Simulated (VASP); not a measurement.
# GeI2: band edges, masses and strain, part 6 of 10

Aim: the gap of GeI2, the masses at its band edges and their response to strain. The start is a cell from a database of measured crystal structures.

VASP 6.6.1, plane waves and PAW; the level of theory is named at each step.

So far, least gap on mesh and path (eV): step 3 (bands on a dense mesh, PBEsol) 1.80; step 5 (bands with spin-orbit coupling, PBEsol, spin-orbit coupling) 1.66; step 8 (bands on the mesh of the strain series, PBEsol) 1.80.

The database entry behind the starting cell has ideal inner coordinates that were not refined, so it need not match the best structure at ambient conditions.

### 9. Strained cell, atoms relaxed, strain hydrostatic -0.5 %

Level of this step: PBEsol; plane waves and PAW (Ge_d, I) (VASP).

Strain can move atoms inside the cell where symmetry leaves them free, so a relaxation comes before the gap is read.

Input file INCAR:

```
SYSTEM = GeI2
PREC = Accurate
ENCUT = 410
EDIFF = 1E-06
NELM = 100
ISMEAR = 0
SIGMA = 0.02
LREAL = .FALSE.
ALGO = Normal
GGA = PS
NBANDS = 20
LORBIT = 11
LWAVE = .FALSE.
LCHARG = .FALSE.
KPAR = 4
IBRION = 2
NSW = 30
ISIF = 2
EDIFFG = -0.003
```

Input file POSCAR:

```
GeI2
1.0
    4.1093500358      0.0000000000      0.0000000000
   -2.0546750179      3.5588015243      0.0000000000
    0.0000000000      0.0000000000      6.7560500000
Ge I
1 2
Direct
    0.0000000000      0.0000000000      0.0000000000
    0.3333333330      0.6666666670      0.2583347488
    0.6666666670      0.3333333330      0.7416652512
```

Input file KPOINTS:

```
Automatic mesh
0
Gamma
8 8 4
0 0 0
```

Potentials, in the order of the species: Ge_d and I (PBE family, release 64).

On the command line:

```
mpirun -np 4 vasp_std
```

What it wrote:

```text
[... set-up lines as in an earlier step ...]
 entering main loop
       N       E                     dE             d eps       ncg     rms          rms(c)
DAV:   1     0.192689060249E+03    0.19269E+03   -0.11393E+04  1688   0.187E+03
DAV:   2     0.162324333769E+02   -0.17646E+03   -0.16945E+03  1600   0.481E+02
DAV:   3    -0.843031562548E+01   -0.24663E+02   -0.24322E+02  1696   0.117E+02
DAV:   4    -0.941019172509E+01   -0.97988E+00   -0.97909E+00  1648   0.260E+01
DAV:   5    -0.944331823223E+01   -0.33127E-01   -0.33125E-01  1964   0.511E+00    0.556E+00
DAV:   6    -0.941306271037E+01    0.30256E-01   -0.84902E-02  1704   0.228E+00    0.357E+00
DAV:   7    -0.941275895529E+01    0.30376E-03   -0.48936E-02  1624   0.116E+00    0.289E-01
DAV:   8    -0.941179815415E+01    0.96080E-03   -0.57845E-03  1652   0.656E-01    0.236E-01
DAV:   9    -0.941189560563E+01   -0.97451E-04   -0.74717E-04  1592   0.162E-01    0.281E-02
DAV:  10    -0.941189284524E+01    0.27604E-05   -0.40598E-05  1664   0.571E-02    0.136E-02
DAV:  11    -0.941189616659E+01   -0.33214E-05   -0.52698E-06  1580   0.148E-02    0.252E-03
DAV:  12    -0.941189628118E+01   -0.11459E-06   -0.21374E-07  1076   0.432E-03
   1 F= -.94118963E+01 E0= -.94118963E+01  d E =-.941190E+01
 curvature:   0.00 expect dE= 0.000E+00 dE for cont linesearch  0.000E+00
 trial: gam= 0.00000 g(F)=  0.585E-03 g(S)=  0.000E+00 ort = 0.000E+00 (trialstep = 0.100E+01)
 search vector abs. value=  0.585E-03
 bond charge predicted
       N       E                     dE             d eps       ncg     rms          rms(c)
DAV:   1    -0.941233747447E+01   -0.44131E-03   -0.19854E-02  1468   0.545E-01    0.487E-02
DAV:   2    -0.941240441986E+01   -0.66945E-04   -0.76859E-04  1628   0.148E-01    0.156E-02
DAV:   3    -0.941240386876E+01    0.55111E-06   -0.14792E-05  1784   0.274E-02    0.966E-03
DAV:   4    -0.941240315642E+01    0.71234E-06   -0.11858E-06  1124   0.638E-03
   2 F= -.94124032E+01 E0= -.94124032E+01  d E =-.506875E-03
 trial-energy change:   -0.000507  1 .order   -0.000509   -0.000585   -0.000433
 step:   3.8466(harm=  3.8466)  dis= 0.01444  next Energy=    -9.413021 (dE=-0.112E-02)
 bond charge predicted
       N       E                     dE             d eps       ncg     rms          rms(c)
DAV:   1    -0.941249025750E+01   -0.86389E-04   -0.16109E-01  1412   0.155E+00    0.140E-01
DAV:   2    -0.941303578767E+01   -0.54553E-03   -0.62578E-03  1624   0.422E-01    0.458E-02
DAV:   3    -0.941303224157E+01    0.35461E-05   -0.11896E-04  1712   0.770E-02    0.292E-02
DAV:   4    -0.941302858755E+01    0.36540E-05   -0.10982E-05  1696   0.187E-02    0.117E-02
DAV:   5    -0.941302745422E+01    0.11333E-05   -0.13769E-06   996   0.722E-03    0.253E-03
DAV:   6    -0.941302724978E+01    0.20445E-06   -0.37338E-07   944   0.424E-03
   3 F= -.94130272E+01 E0= -.94130272E+01  d E =-.113097E-02
 curvature:  -1.92 expect dE=-0.226E-06 dE for cont linesearch -0.226E-06
 trial: gam=-0.01397 g(F)=  0.117E-06 g(S)=  0.000E+00 ort = 0.828E-05 (trialstep = 0.157E+01)
 search vector abs. value=  0.124E-09
 reached required accuracy - stopping structural energy minimisation
```

The job ended after 14 s (4 MPI ranks of Intel Xeon 6975P-C (Granite Rapids), shared host; peak memory 0.86 GiB; 52 s of CPU time).

Parts of OUTCAR (step 9):

```text
   ENCUT  =  410.0 eV  30.13 Ry    5.49 a.u.   6.78  6.78 11.15*2*pi/ulx,y,z

   NELECT =      28.0000    total number of electrons

 E-fermi :   4.2138

 k-point     1 :       0.0000    0.0000    0.0000
  band No.  band energies     occupation
    ...
     10       2.6696      2.00000
     11       2.6697      2.00000
     12       2.6697      2.00000
     13       2.7613      2.00000
     14       2.7613      2.00000
     15       6.1345      0.00000
     16       6.5844      0.00000
     17       6.5844      0.00000
     18      10.2984      0.00000
     19      10.9042      0.00000
    ...

  Total        0.7991764      0.7991764      0.4098095      0.0000000      0.0000000      0.0000000
  in kB       12.9593579     12.9593579      6.6454259      0.0000000      0.0000000      0.0000000
  external PRESSURE =      10.8547139 kB  Pullay stress =       0.0000000 kB

 POSITION                                       TOTAL-FORCE (eV/Angst)
 -----------------------------------------------------------------------------------
      0.00000      0.00000      0.00000         0.000000      0.000000      0.000000
     -0.00000      2.37253      1.75977        -0.000000      0.000000      0.001103
      2.05468      1.18627      4.99628         0.000000     -0.000000     -0.001103
 -----------------------------------------------------------------------------------
    total drift:                                0.000000      0.000000     -0.000000

  FREE ENERGIE OF THE ION-ELECTRON SYSTEM (eV)
  ---------------------------------------------------
  free  energy   TOTEN  =        -9.4130272498 eV

  energy  without entropy=       -9.4130272498  energy(sigma->0) =       -9.41302725

[... 4 parts as in an earlier step ...]

[... 13 further parts left out ...]
```

The steps of the relaxation:

```csv
step,energy less that of the first step (eV),largest force (eV/Å)
1,0.0000,0.0778
2,-0.0005,0.0576
3,-0.0011,0.0011
```

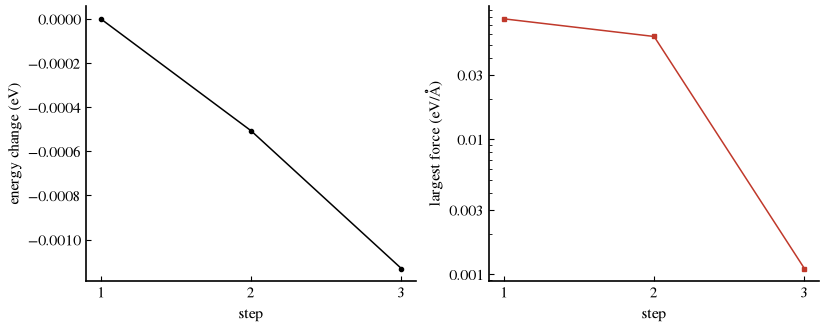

Energy and largest force along the relaxation.

The atoms that moved most (Å):

```csv
atom,dx,dy,dz,length
I3,0.000,0.000,-0.014,0.014
I2,0.000,0.000,0.014,0.014
```

The relaxed structure:

```cif
data_structure
_symmetry_space_group_name_H-M 'P 1'
_symmetry_Int_Tables_number 1
_cell_length_a 4.1094
_cell_length_b 4.1094
_cell_length_c 6.7561
_cell_angle_alpha 90.000
_cell_angle_beta 90.000
_cell_angle_gamma 120.000
_cell_volume 98.80
loop_
_atom_site_label
_atom_site_type_symbol
_atom_site_fract_x
_atom_site_fract_y
_atom_site_fract_z
_atom_site_occupancy
Ge1 Ge 0.00000 0.00000 0.00000 1
I2 I 0.33333 0.66667 0.26047 1
I3 I 0.66667 0.33333 0.73953 1
```

Numbers from this step:

| Property | Result |
| --- | --- |
| electronic cycles | 22 |
| bands | 20 |
| free energy (TOTEN) | -9.413 eV |
| Fermi energy | 4.214 eV |
| pressure | 1.085 GPa |
| valence top at k | 0, 0, 0.5 |
| gap on the k-mesh | 1.778 eV |
| least direct gap on the k-mesh | 1.778 eV |

The relaxation ends 0.4 meV an atom lower, with a largest force of 0.0011 eV/Å.

### 10. Bands of the strained cell, strain hydrostatic -0.5 %

The gap is read at the strained, relaxed geometry.

INCAR, as its differences from that of step 9:

```diff
@@ -10,3 +10,3 @@
 GGA = PS
-NBANDS = 20
+NBANDS = 27
 LORBIT = 11
@@ -15,5 +15,2 @@
 KPAR = 4
-IBRION = 2
-NSW = 30
 ISIF = 2
-EDIFFG = -0.003
```

Input file POSCAR:

```
GeI2
1.0
    4.1093500358      0.0000000000      0.0000000000
   -2.0546750179      3.5588015243      0.0000000000
    0.0000000000      0.0000000000      6.7560500000
Ge I
1 2
Direct
    0.0000000000      0.0000000000      0.0000000000
    0.3333333330      0.6666666670      0.2604727448
    0.6666666670      0.3333333330      0.7395272552
```

KPOINTS is that of step 9.

Input file KPOINTS_OPT:

```
Line mode
16
Line-mode
Reciprocal
  0.00000000   0.00000000   0.00000000 GAMMA
  0.50000000   0.00000000   0.00000000 M

  0.50000000   0.00000000   0.00000000 M
  0.33333333   0.33333333   0.00000000 K

  0.33333333   0.33333333   0.00000000 K
  0.00000000   0.00000000   0.00000000 GAMMA

  0.00000000   0.00000000   0.00000000 GAMMA
  0.00000000   0.00000000   0.50000000 A

  0.00000000   0.00000000   0.50000000 A
  0.50000000   0.00000000   0.50000000 L

  0.50000000   0.00000000   0.50000000 L
  0.33333333   0.33333333   0.50000000 H

  0.33333333   0.33333333   0.50000000 H
  0.00000000   0.00000000   0.50000000 A

  0.50000000   0.00000000   0.50000000 L
  0.50000000   0.00000000   0.00000000 M

  0.33333333   0.33333333   0.00000000 K
  0.33333333   0.33333333   0.50000000 H
```

On the command line:

```
mpirun -np 4 vasp_std
```

What it wrote:

```text
[... set-up lines as in an earlier step ...]
 entering main loop
       N       E                     dE             d eps       ncg     rms          rms(c)
DAV:   1     0.201823011198E+03    0.20182E+03   -0.10612E+04  2432   0.137E+03
DAV:   2     0.204987439811E+02   -0.18132E+03   -0.16934E+03  2152   0.471E+02
DAV:   3    -0.815609298243E+01   -0.28655E+02   -0.28347E+02  2275   0.963E+01
DAV:   4    -0.940919382042E+01   -0.12531E+01   -0.12522E+01  2291   0.226E+01
DAV:   5    -0.944584522065E+01   -0.36651E-01   -0.36649E-01  2430   0.432E+00    0.541E+00
DAV:   6    -0.941410568740E+01    0.31740E-01   -0.80793E-02  2506   0.174E+00    0.353E+00
DAV:   7    -0.941390680776E+01    0.19888E-03   -0.42796E-02  2237   0.887E-01    0.243E-01
DAV:   8    -0.941293407461E+01    0.97273E-03   -0.54725E-03  2350   0.508E-01    0.208E-01
DAV:   9    -0.941302420597E+01   -0.90131E-04   -0.57945E-04  2121   0.112E-01    0.269E-02
DAV:  10    -0.941302454140E+01   -0.33543E-06   -0.28774E-05  2258   0.311E-02    0.142E-02
DAV:  11    -0.941302706429E+01   -0.25229E-05   -0.30331E-06  2085   0.976E-03    0.352E-03
DAV:  12    -0.941302735349E+01   -0.28920E-06   -0.31007E-07  1647   0.298E-03
   1 F= -.94130274E+01 E0= -.94130274E+01  d E =-.639211E-20
 Start KPOINTS_OPT (optional k-point list driver)
k-point batch [1-35\144]
       N       E                     dE             ncg
DAV:   1    -0.519405297237E+03   -0.21365E+05     2386
DAV:   2    -0.683420325987E+04   -0.63148E+04     2121
DAV:   3    -0.783261160638E+04   -0.99841E+03     2238
DAV:   4    -0.787698491154E+04   -0.44373E+02     2334
DAV:   5    -0.787829171249E+04   -0.13068E+01     2377
DAV:   6    -0.787834080474E+04   -0.49092E-01     2462
DAV:   7    -0.787834206020E+04   -0.12555E-02     2528
DAV:   8    -0.787834209534E+04   -0.35147E-04     2241
DAV:   9    -0.787834209637E+04   -0.10303E-05     1528
DAV:  10    -0.787834209654E+04   -0.16968E-06     1358
[...]
k-point batch [141-144\144]
       N       E                     dE             ncg
DAV:   1     0.226568728623E+05   -0.34206E+04      277
DAV:   2     0.219437523632E+05   -0.71312E+03      248
DAV:   3     0.218345254737E+05   -0.10923E+03      269
DAV:   4     0.218298855515E+05   -0.46399E+01      264
DAV:   5     0.218297436527E+05   -0.14190E+00      279
DAV:   6     0.218297378104E+05   -0.58423E-02      280
DAV:   7     0.218297376328E+05   -0.17758E-03      276
DAV:   8     0.218297376303E+05   -0.24666E-05      248
DAV:   9     0.218297376302E+05   -0.10059E-06      199
```

Wall time 37 s (4 MPI ranks); peak memory 0.99 GiB; 2.4 min of CPU time.

From OUTCAR (step 10):

```text
   NELECT =      28.0000    total number of electrons

 E-fermi :   4.1640

 k-point     1 :       0.0000    0.0000    0.0000
  band No.  band energies     occupation
    ...
     10       2.6695      2.00000
     11       2.6697      2.00000
     12       2.6697      2.00000
     13       2.7613      2.00000
     14       2.7613      2.00000
     15       6.1345      0.00000
     16       6.5844      0.00000
     17       6.5844      0.00000
     18      10.2984      0.00000
     19      10.9040      0.00000
    ...

  Total        0.8023798      0.8023798      0.4123499      0.0000000      0.0000000      0.0000000
  in kB       13.0113029     13.0113029      6.6866215      0.0000000      0.0000000      0.0000000
  external PRESSURE =      10.9030758 kB  Pullay stress =       0.0000000 kB

 POSITION                                       TOTAL-FORCE (eV/Angst)
 -----------------------------------------------------------------------------------
      0.00000      0.00000      0.00000         0.000000      0.000000      0.000000
     -0.00000      2.37253      1.75977        -0.000000      0.000000      0.001287
      2.05468      1.18627      4.99628         0.000000      0.000000     -0.001287
 -----------------------------------------------------------------------------------
    total drift:                                0.000000     -0.000000      0.000000

  FREE ENERGIE OF THE ION-ELECTRON SYSTEM (eV)
  ---------------------------------------------------
  free  energy   TOTEN  =        -9.4130273535 eV

  energy  without entropy=       -9.4130273535  energy(sigma->0) =       -9.41302735

[... 8 parts as in an earlier step ...]

[... 9 further parts left out ...]
```

This step gave:

```yaml
electronic_cycles: 12
bands: 27
fermi_energy: 4.164 eV
pressure: 1.090 GPa
least_gap_on_mesh_and_path: 1.775 eV
least_direct_gap_on_mesh_and_path: 1.778 eV
valence_top_at_k: 0.02222, 0.02222, 0.5
```

The electronic bands at the labelled points (eV, zero at the valence-band top; v1 is the highest filled band, c1 the lowest empty one):

```csv
point,v4,v3,v2,v1,c1,c2,c3,c4
Γ,-1.38,-1.38,-1.28,-1.28,2.09,2.54,2.54,6.25
M,-2.89,-2.60,-1.31,-0.81,2.21,2.95,4.12,4.24
K,-3.62,-2.58,-2.58,-1.20,3.91,3.91,4.21,6.28
Γ,-1.38,-1.38,-1.28,-1.28,2.09,2.54,2.54,6.25
A,-1.50,-1.10,-1.10,0.00,1.77,2.33,2.33,5.83
L,-2.68,-2.07,-1.72,-1.45,2.49,2.98,3.53,4.65
H,-3.99,-1.50,-1.50,-0.37,2.56,2.56,3.31,6.98
A,-1.50,-1.10,-1.10,0.00,1.77,2.33,2.33,5.83
jump to L,-2.68,-2.07,-1.72,-1.45,2.49,2.98,3.53,4.65
M,-2.89,-2.60,-1.31,-0.81,2.21,2.95,4.12,4.24
jump to K,-3.62,-2.58,-2.58,-1.20,3.91,3.91,4.21,6.28
H,-3.99,-1.50,-1.50,-0.37,2.56,2.56,3.31,6.98
```

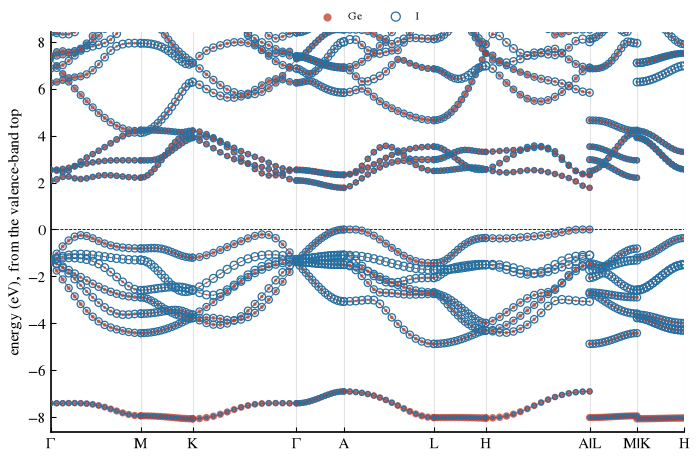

Electronic bands along the path; dots are coloured as in the legend, and their area grows with the weight.

For the least gap on mesh and path, step 8 gave 1.80 eV; this run, with strain hydrostatic -0.5 %, gives 1.78 eV.

### 11. Strained cell, atoms relaxed, strain hydrostatic 0.5 %

INCAR, as its differences from that of step 10:

```diff
@@ -10,3 +10,3 @@
 GGA = PS
-NBANDS = 27
+NBANDS = 20
 LORBIT = 11
@@ -15,2 +15,5 @@
 KPAR = 4
+IBRION = 2
+NSW = 30
 ISIF = 2
+EDIFFG = -0.003
```

Input file POSCAR:

```
GeI2
1.0
    4.1506500362      0.0000000000      0.0000000000
   -2.0753250181      3.5945683737      0.0000000000
    0.0000000000      0.0000000000      6.8239500000
Ge I
1 2
Direct
    0.0000000000      0.0000000000      0.0000000000
    0.3333333330      0.6666666670      0.2583347488
    0.6666666670      0.3333333330      0.7416652512
```

KPOINTS is that of step 10.

On the command line:

```
mpirun -np 4 vasp_std
```

What it wrote:

```text
[... set-up lines as in an earlier step ...]
 entering main loop
       N       E                     dE             d eps       ncg     rms          rms(c)
DAV:   1     0.193356380603E+03    0.19336E+03   -0.11425E+04  1636   0.182E+03
DAV:   2     0.163274912113E+02   -0.17703E+03   -0.16892E+03  1588   0.476E+02
DAV:   3    -0.844315886975E+01   -0.24771E+02   -0.24551E+02  1720   0.117E+02
DAV:   4    -0.943569420840E+01   -0.99254E+00   -0.99178E+00  1648   0.259E+01
[...]
DAV:  10    -0.942811368991E+01   -0.19552E-05   -0.31799E-05  1656   0.474E-02    0.146E-02
DAV:  11    -0.942811719636E+01   -0.35064E-05   -0.45877E-06  1600   0.133E-02    0.381E-03
DAV:  12    -0.942811736661E+01   -0.17025E-06   -0.24226E-07  1036   0.382E-03
   1 F= -.94281174E+01 E0= -.94281174E+01  d E =-.942812E+01
[...]
2 F= -.94285868E+01 E0= -.94285868E+01  d E =-.469432E-03
[...]
3 F= -.94292453E+01 E0= -.94292453E+01  d E =-.112796E-02
[...]
4 F= -.94292493E+01 E0= -.94292493E+01  d E =-.113192E-02
[...]
reached required accuracy - stopping structural energy minimisation
```

Wall time 18 s (4 MPI ranks); peak memory 0.84 GiB.

From OUTCAR (step 11):

```text
  Total        0.3675750      0.3675750      0.1493174      0.0000000     -0.0000000      0.0000000
  in kB        5.7843940      5.7843940      2.3497541      0.0000000     -0.0000000      0.0000000
  external PRESSURE =       4.6395140 kB  Pullay stress =       0.0000000 kB

 POSITION                                       TOTAL-FORCE (eV/Angst)
 -----------------------------------------------------------------------------------
      0.00000      0.00000      0.00000        -0.000000      0.000000      0.000000
     -0.00000      2.39638      1.74773        -0.000000     -0.000000     -0.000004
      2.07533      1.19819      5.07622         0.000000      0.000000      0.000004
 -----------------------------------------------------------------------------------
    total drift:                                0.000000     -0.000000      0.000000

  FREE ENERGIE OF THE ION-ELECTRON SYSTEM (eV)
  ---------------------------------------------------
  free  energy   TOTEN  =        -9.4292492847 eV

  energy  without entropy=       -9.4292492847  energy(sigma->0) =       -9.42924928

[... 2 parts as in an earlier step ...]

[... 2 further parts left out ...]
[key lines of the parts left out:]
E-fermi :   3.7467
```

The steps of the relaxation:

```csv
step,energy less that of the first step (eV),largest force (eV/Å)
1,0.0000,0.0741
2,-0.0005,0.0567
3,-0.0011,0.0041
4,-0.0011,0.0000
```

The atoms that moved most (Å):

```csv
atom,dx,dy,dz,length
I2,0.000,0.000,-0.015,0.015
I3,0.000,0.000,0.015,0.015
```

The relaxed structure:

```
Ge I
1.0
     4.15065    0.00000    0.00000
    -2.07533    3.59457    0.00000
     0.00000    0.00000    6.82395
Ge I
1 2
Direct
  0.00000 0.00000 0.00000
  0.33333 0.66667 0.25612
  0.66667 0.33333 0.74388
```

From the first step to the last the energy fell by 0.001 eV, and the largest move was 0.015 Å (I2 and 1 other atom alike).

(Part 6 of 10 ends here.)

[Lines on the potential files, build, host, timing and source positions are cut from VASP's logs without a mark.]

[Logs are printed without paths, hosts, clocks, repeated set-up lines and the standing remarks that a program may print on its own settings, such as how far it seeks lower states.]

[Hosts, paths, dates, database ids (printed as entryN), source tags and the programs' standing remarks are cut or masked in the printed files.]

[In band tables of VASP the shares of atoms and orbitals are scaled to a sum of 1 inside the atoms' spheres.]
